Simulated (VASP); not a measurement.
# LiH: density of states

LiH (space group Fm3̄m, No. 225); a = 3.995 Å. Calculated in VASP with the PBE functional (14 × 14 × 14 k-points). The cell was relaxed with PBE. Zero is the top of the valence band.

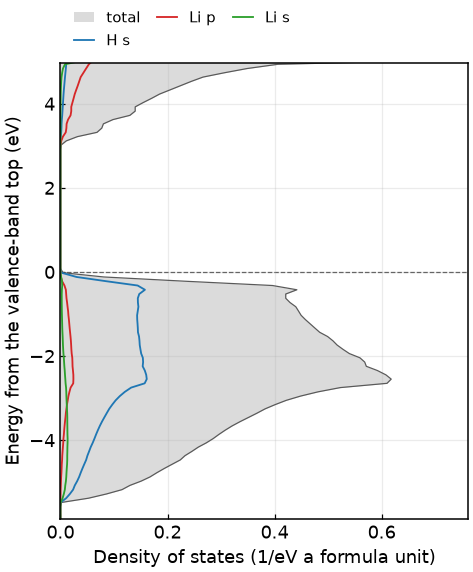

Between 0 and 2.97 eV the mesh has no states: that is the gap. From about −5.4 eV up to zero the filled states follow one another without a break and hold 2 electrons a formula unit. The run's other 2 electrons a formula unit lie deeper. Gaps from PBE tend to fall short of measured ones. The curves by orbital count only what lies inside spheres round the atoms.

Cost of the run (VASP, SCF and DOS, PBE, LiH, 2 atoms, k-mesh 14×14×14, cutoff 650 eV): 10 s of wall time on 2 MPI ranks of Intel Xeon Platinum 8375C at 2.90GHz (Ice Lake), shared host.
